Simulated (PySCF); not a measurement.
# Solver options tried on SrCd

Aim: find out which solver settings change the answer for SrCd.

The runs use PySCF 2.14.0; each script names its method and basis.

5 further runs of the same task are left out: 1 for a known fault of the program, 4 that didn't finish.

### Step 1. Where the work starts

SrCd: 2 atoms, charge 0, spin multiplicity 1.

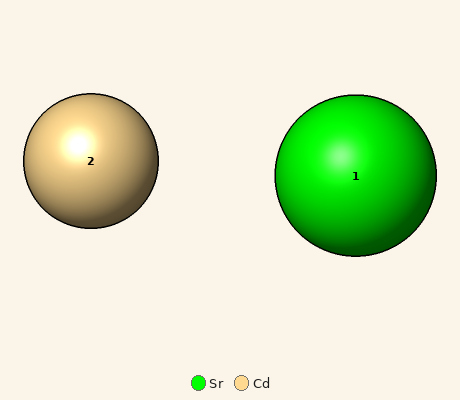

The starting geometry (strontium green, cadmium orange); atoms are numbered from 1 in the order of the file.

### Step 2. The run that the others are compared with

Input file input.py:

```python
from pyscf import gto, dft

mol = gto.M(
    atom='Sr 0 0 0; Cd 0 0 3.11',
    basis='crenbl',
    ecp={'Sr': 'crenbl', 'Cd': 'crenbl'},
    charge=0,
    spin=0,
    verbose=4,
)
mf = dft.RKS(mol, xc='mn15')
mf.kernel()
mf.dip_moment()
print('orbital energies (hartree):', mf.mo_energy[..., max(0, mol.nelec[1]-3):mol.nelec[0]+3].round(4))
```

Command:

```console
$ OMP_NUM_THREADS=1 python input.py
```

The log of this run is left out.

In short: E(SCF) = -197.034000 Eh, 13 cycles, μ = 0.29 D.

The bond length is a typed value, not an optimised one.

### Step 3. Convergence threshold 0.001 hartree

Run 1 changes convergence threshold: default → 0.001 hartree.

input.py, as its differences from that of step 2:

```diff
@@ -11,2 +11,3 @@
 mf = dft.RKS(mol, xc='mn15')
+mf.conv_tol = 0.001
 mf.kernel()
```

Command:

```console
$ OMP_NUM_THREADS=1 python input.py
```

The program printed:

```text
PySCF version 2.14.0

[INPUT] verbose = 4
[INPUT] num. atoms = 2
[INPUT] num. electrons = 30
[INPUT] charge = 0
[INPUT] spin (= nelec alpha-beta = 2S) = 0
[INPUT] symmetry False subgroup None
[INPUT] Mole.unit = angstrom
[INPUT] Symbol           X                Y                Z      unit          X                Y                Z       unit  Magmom
[INPUT]  1 Sr     0.000000000000   0.000000000000   0.000000000000 AA    0.000000000000   0.000000000000   0.000000000000 Bohr   0.0
[INPUT]  2 Cd     0.000000000000   0.000000000000   3.110000000000 AA    0.000000000000   0.000000000000   5.877048247397 Bohr   0.0

nuclear repulsion = 34.0306888051447
number of shells = 24
number of NR pGTOs = 60
number of NR cGTOs = 60
basis = crenbl
ecp = {'Sr': 'crenbl', 'Cd': 'crenbl'}

******** <class 'pyscf.dft.rks.RKS'> ********
method = RKS
initial guess = minao
damping factor = 0
level_shift factor = 0
DIIS = <class 'pyscf.scf.diis.CDIIS'>
diis_start_cycle = 1
diis_space = 8
diis_damp = 0
SCF conv_tol = 0.001
SCF conv_tol_grad = None
SCF max_cycles = 50
direct_scf = True
direct_scf_tol = 1e-13
XC library pyscf.dft.libxc version 7.0.0
    S. Lehtola, C. Steigemann, M. J.T. Oliveira, and M. A.L. Marques.,  SoftwareX 7, 1–5 (2018)
XC functionals = mn15
    H. S. Yu, X. He, S. L. Li, and D. G. Truhlar.,  Chem. Sci. 7, 5032-5051 (2016)
    H. S. Yu, X. He, S. L. Li, and D. G. Truhlar.,  Chem. Sci. 7, 5032-5051 (2016)
radial grids:
    Treutler-Ahlrichs [JCP 102, 346 (1995); DOI:10.1063/1.469408] (M4) radial grids

becke partition: Becke, JCP 88, 2547 (1988); DOI:10.1063/1.454033
pruning grids: <function nwchem_prune>
grids dens level: 3
symmetrized grids: False
atomic radii adjust function: <function treutler_atomic_radii_adjust>
small_rho_cutoff = 0
Set gradient conv threshold to 0.0316228
Initial guess from minao.
tot grids = 44304
init E= -159.358107687224
  HOMO = -0.422792559918151  LUMO = -0.378260231536359  gap/eV = 1.21179
cycle= 1 E= -195.574345402462  delta_E= -36.2  |g|= 3.53  |ddm|= 12.8

WARN: HOMO 0.0852413881016571 == LUMO 0.0852413881016607

cycle= 2 E= -160.116596016382  delta_E= 35.5  |g|= 7.01  |ddm|= 36.4
  HOMO = -0.555611594917945  LUMO = -0.504150180026906  gap/eV = 1.40034
cycle= 3 E= -195.426046070926  delta_E= -35.3  |g|= 2.78  |ddm|=   37
  HOMO = -0.266930775590496  LUMO = -0.183516422022535  gap/eV = 2.26982
cycle= 4 E= -196.280688783537  delta_E= -0.855  |g|= 1.54  |ddm|= 3.18
  HOMO = -0.0899269445409505  LUMO = -0.0100378302183295  gap/eV = 2.17389
cycle= 5 E= -196.983022432967  delta_E= -0.702  |g|= 0.261  |ddm|= 5.18
  HOMO = -0.130408192633354  LUMO = -0.0430751608958506  gap/eV = 2.37645
cycle= 6 E= -197.025404424341  delta_E= -0.0424  |g|= 0.0913  |ddm|= 1.82
  HOMO = -0.156363579216976  LUMO = -0.0427089734141596  gap/eV = 3.09270
cycle= 7 E= -197.033701361319  delta_E= -0.0083  |g|= 0.0186  |ddm|= 0.567
  HOMO = -0.158409178763784  LUMO = -0.0444767957152119  gap/eV = 3.10026
cycle= 8 E= -197.033994030893  delta_E= -0.000293  |g|= 0.00312  |ddm|= 0.137
  HOMO = -0.157701910129289  LUMO = -0.044260731138736  gap/eV = 3.08689
Extra cycle  E= -197.033998473586  delta_E= -4.44e-06  |g|= 0.00297  |ddm|= 0.0271
converged SCF energy = -197.033998473586
Dipole moment(X, Y, Z, Debye): -0.00000,  0.00000, -0.29285
orbital energies (hartree): [-0.5486 -0.2965 -0.1577 -0.0443 -0.0443 -0.0274]
```

It took 3.1 s on 1 thread of Arm Neoverse V2, shared host.

Result: E(SCF) = -197.033998 Eh (no change), 8 cycles, μ = 0.29 D.

### Step 4. Point-group symmetry on

Run 2 changes point-group symmetry: off → on.

input.py, as its differences from that of step 2:

```diff
@@ -8,2 +8,3 @@
     spin=0,
+    symmetry=True,
     verbose=4,
```

Command:

```console
$ OMP_NUM_THREADS=1 python input.py
```

The program printed:

```text
[... 7 set-up lines left out, the same as in an earlier log ...]
[INPUT] symmetry True subgroup None
[... 6 set-up lines left out, the same as in an earlier log ...]
point group symmetry = Coov
symmetry origin: [0.         0.         3.28021298]
symmetry axis x: [1. 0. 0.]
symmetry axis y: [0. 1. 0.]
symmetry axis z: [0. 0. 1.]
num. orbitals of irrep A1 = 24
num. orbitals of irrep E1x = 14
num. orbitals of irrep E1y = 14
num. orbitals of irrep E2x = 4
num. orbitals of irrep E2y = 4
[... 6 set-up lines left out, the same as in an earlier log ...]
******** <class 'pyscf.dft.rks_symm.SymAdaptedRKS'> ********
method = SymAdaptedRKS
[... 7 set-up lines left out, the same as in an earlier log ...]
SCF conv_tol = 1e-09
[... 15 set-up lines left out, the same as in an earlier log ...]
symmetrized grids: True
[... 2 set-up lines left out, the same as in an earlier log ...]
Freeze 0 electrons in irreps []
    30 free electrons in irreps A1 E1x E1y E2x E2y
Set gradient conv threshold to 3.16228e-05
[... 2 set-up lines left out, the same as in an earlier log ...]
init E= -159.358107687224
HOMO (A1) = -0.422792559918151  LUMO (E1y) = -0.378260231536363  gap/eV = 1.21179
cycle= 1 E= -195.574347075  delta_E= -36.2  |g|= 3.53  |ddm|= 12.8
HOMO (E1y) = 0.0852413854506846  LUMO (E1y) = 0.0852413854506846  gap/eV = 0.00000

WARN: E1x HOMO 0.0852413854506846 > system LUMO 0.0852413854506846

WARN: E1y LUMO 0.0852413854506846 < system HOMO 0.0852413854506846

cycle= 2 E= -160.116597465933  delta_E= 35.5  |g|= 7.01  |ddm|= 36.4
HOMO (A1) = -0.555611511844369  LUMO (E1y) = -0.503320326960284  gap/eV = 1.42292
cycle= 3 E= -195.426258130722  delta_E= -35.3  |g|= 2.78  |ddm|=   37
HOMO (A1) = -0.266705783664891  LUMO (E1y) = -0.18271036094633  gap/eV = 2.28563
cycle= 4 E= -196.281059665381  delta_E= -0.855  |g|= 1.54  |ddm|= 3.18
HOMO (A1) = -0.0899413973152337  LUMO (E1y) = -0.00948397934775169  gap/eV = 2.18936
cycle= 5 E= -196.98307740131  delta_E= -0.702  |g|= 0.262  |ddm|= 5.18
HOMO (A1) = -0.130437785134718  LUMO (E1y) = -0.043111032989962  gap/eV = 2.37628
cycle= 6 E= -197.025390641057  delta_E= -0.0423  |g|= 0.0914  |ddm|= 1.82
HOMO (A1) = -0.156383312173759  LUMO (E1y) = -0.0427255227885737  gap/eV = 3.09279
cycle= 7 E= -197.033702012814  delta_E= -0.00831  |g|= 0.0186  |ddm|= 0.567
HOMO (A1) = -0.158412918288095  LUMO (E1y) = -0.0444799601527954  gap/eV = 3.10027
cycle= 8 E= -197.033994033541  delta_E= -0.000292  |g|= 0.00312  |ddm|= 0.137
HOMO (A1) = -0.157549044325048  LUMO (E1y) = -0.0441717511279767  gap/eV = 3.08515
cycle= 9 E= -197.033999338224  delta_E= -5.3e-06  |g|= 0.000771  |ddm|= 0.0265
HOMO (A1) = -0.157455037416314  LUMO (E1y) = -0.0439403338816464  gap/eV = 3.08889
cycle= 10 E= -197.034000024436  delta_E= -6.86e-07  |g|= 0.00024  |ddm|= 0.00937
HOMO (A1) = -0.15748178845125  LUMO (E1y) = -0.0439750517732933  gap/eV = 3.08868
cycle= 11 E= -197.034000109505  delta_E= -8.51e-08  |g|= 5.39e-05  |ddm|= 0.00353
HOMO (A1) = -0.157480148982549  LUMO (E1y) = -0.0439701465699667  gap/eV = 3.08876
cycle= 12 E= -197.034000113146  delta_E= -3.64e-09  |g|= 1.87e-05  |ddm|= 0.000806
HOMO (A1) = -0.157476854535037  LUMO (E1y) = -0.0439696252779291  gap/eV = 3.08869
cycle= 13 E= -197.034000113353  delta_E= -2.07e-10  |g|= 1.58e-05  |ddm|= 0.00022
HOMO (A1) = -0.157476542405117  LUMO (E1y) = -0.043968873647489  gap/eV = 3.08870
Extra cycle  E= -197.034000113368  delta_E= -1.45e-11  |g|= 1.49e-05  |ddm|= 3.6e-05
converged SCF energy = -197.034000113368
Dipole moment(X, Y, Z, Debye):  0.00000,  0.00000, -0.28997
orbital energies (hartree): [-0.5479 -0.2961 -0.1575 -0.044  -0.044  -0.0271]
```

It took 4.4 s on 1 thread of Arm Neoverse V2, shared host.

Outcome: E(SCF) = -197.034000 Eh (no change), 13 cycles, μ = 0.29 D.

### Step 5. Initial guess atom

Run 3 changes initial guess: minao → atom.

input.py, as its differences from that of step 2:

```diff
@@ -11,2 +11,3 @@
 mf = dft.RKS(mol, xc='mn15')
+mf.init_guess = 'atom'
 mf.kernel()
```

Command:

```console
$ OMP_NUM_THREADS=1 python input.py
```

The program printed:

```text
[... 22 set-up lines left out, the same as in an earlier log ...]
initial guess = atom
[... 26 set-up lines left out, the same as in an earlier log ...]
Initial guess from superposition of atomic densities.
Spherically averaged atomic HF for {'Sr', 'Cd'}
[... 1 set-up line left out, the same as in an earlier log ...]
******** <class 'pyscf.scf.atom_hf.AtomSphAverageRHF'> ********
method = AtomSphAverageRHF
[... 12 set-up lines left out, the same as in an earlier log ...]
atom = Sr
[... 2 set-up lines left out, the same as in an earlier log ...]
init E= -22.8378393941145
cycle= 1 E= -30.2887684418256  delta_E= -7.45  |g|=    0  |ddm|= 9.89
cycle= 2 E= -30.3011355888883  delta_E= -0.0124  |g|=    0  |ddm|= 0.539
cycle= 3 E= -30.3012414934564  delta_E= -0.000106  |g|=    0  |ddm|= 0.137
cycle= 4 E= -30.3012505127205  delta_E= -9.02e-06  |g|=    0  |ddm|= 0.0451
cycle= 5 E= -30.3012510494221  delta_E= -5.37e-07  |g|=    0  |ddm|= 0.0129
cycle= 6 E= -30.3012510512945  delta_E= -1.87e-09  |g|=    0  |ddm|= 0.000737
cycle= 7 E= -30.3012510513131  delta_E= -1.86e-11  |g|=    0  |ddm|= 7.94e-05
Extra cycle  E= -30.3012510513131  delta_E= 1.07e-14  |g|=    0  |ddm|= 6.41e-07
Atomic HF for atom  Sr  converged. SCF energy = -30.3012510513131

******** <class 'pyscf.scf.atom_hf.AtomSphAverageRHF'> ********
method = AtomSphAverageRHF
initial guess = minao
damping factor = 0
level_shift factor = 0
DIIS = <class 'pyscf.scf.diis.CDIIS'>
diis_start_cycle = 1
diis_space = 8
diis_damp = 0
SCF conv_tol = 1e-09
SCF conv_tol_grad = None
SCF max_cycles = 50
direct_scf = True
direct_scf_tol = 1e-13
atom = Cd
Set gradient conv threshold to 3.16228e-05
[... 1 set-up line as earlier in the session ...]
init E= -134.890126834407
cycle= 1 E= -165.396182708906  delta_E= -30.5  |g|=    0  |ddm|= 9.15
cycle= 2 E= -165.682761078386  delta_E= -0.287  |g|=    0  |ddm|= 3.78
cycle= 3 E= -165.935892006249  delta_E= -0.253  |g|=    0  |ddm|= 1.24
cycle= 4 E= -165.936955973825  delta_E= -0.00106  |g|=    0  |ddm|= 0.202
cycle= 5 E= -165.937007279568  delta_E= -5.13e-05  |g|=    0  |ddm|= 0.0652
cycle= 6 E= -165.937008400917  delta_E= -1.12e-06  |g|=    0  |ddm|= 0.0113
cycle= 7 E= -165.937008401229  delta_E= -3.12e-10  |g|=    0  |ddm|= 9.7e-05
Extra cycle  E= -165.937008401229  delta_E= -4.26e-13  |g|=    0  |ddm|= 2.14e-06
Atomic HF for atom  Cd  converged. SCF energy = -165.937008401229

tot grids = 44304
init E= -197.163648135807
  HOMO = -0.145546588075493  LUMO = -0.0551701176591202  gap/eV = 2.45927
cycle= 1 E= -197.021567933382  delta_E= 0.142  |g|= 0.319  |ddm|= 1.62
  HOMO = -0.160783036108264  LUMO = -0.057661888693269  gap/eV = 2.80607
cycle= 2 E= -197.01635063052  delta_E= 0.00522  |g|= 0.405  |ddm|= 0.835
  HOMO = -0.158158902832839  LUMO = -0.0464290514444286  gap/eV = 3.04032
cycle= 3 E= -197.033969294289  delta_E= -0.0176  |g|= 0.00673  |ddm|= 0.415
  HOMO = -0.157399761297899  LUMO = -0.0438480562854565  gap/eV = 3.08990
cycle= 4 E= -197.03399611504  delta_E= -2.68e-05  |g|= 0.0024  |ddm|= 0.0587
  HOMO = -0.157469007328974  LUMO = -0.0440508675346037  gap/eV = 3.08626
cycle= 5 E= -197.033999953995  delta_E= -3.84e-06  |g|= 0.000345  |ddm|= 0.0172
  HOMO = -0.157463775962901  LUMO = -0.0439489041235069  gap/eV = 3.08890
cycle= 6 E= -197.034000099193  delta_E= -1.45e-07  |g|= 9.2e-05  |ddm|= 0.0055
  HOMO = -0.157466977236979  LUMO = -0.0439675165559825  gap/eV = 3.08848
cycle= 7 E= -197.034000110934  delta_E= -1.17e-08  |g|= 5.09e-05  |ddm|= 0.00129
  HOMO = -0.157474653687942  LUMO = -0.0439670682535602  gap/eV = 3.08870
cycle= 8 E= -197.034000113346  delta_E= -2.41e-09  |g|= 8.23e-06  |ddm|= 0.000541
  HOMO = -0.157476019510855  LUMO = -0.0439689999301547  gap/eV = 3.08868
cycle= 9 E= -197.034000113445  delta_E= -9.84e-11  |g|= 2.28e-06  |ddm|= 0.000146
  HOMO = -0.157476467792479  LUMO = -0.0439689162702468  gap/eV = 3.08870
Extra cycle  E= -197.034000113449  delta_E= -4.77e-12  |g|= 1.14e-06  |ddm|= 3.13e-05
converged SCF energy = -197.034000113449
Dipole moment(X, Y, Z, Debye): -0.00000, -0.00000, -0.28995
orbital energies (hartree): [-0.5479 -0.2961 -0.1575 -0.044  -0.044  -0.0271]
```

Wall time 3.2 s (1 thread of Arm Neoverse V2, shared host).

This run: E(SCF) = -197.034000 Eh (no change), 9 cycles, μ = 0.29 D.

[end of part 1 of 2]
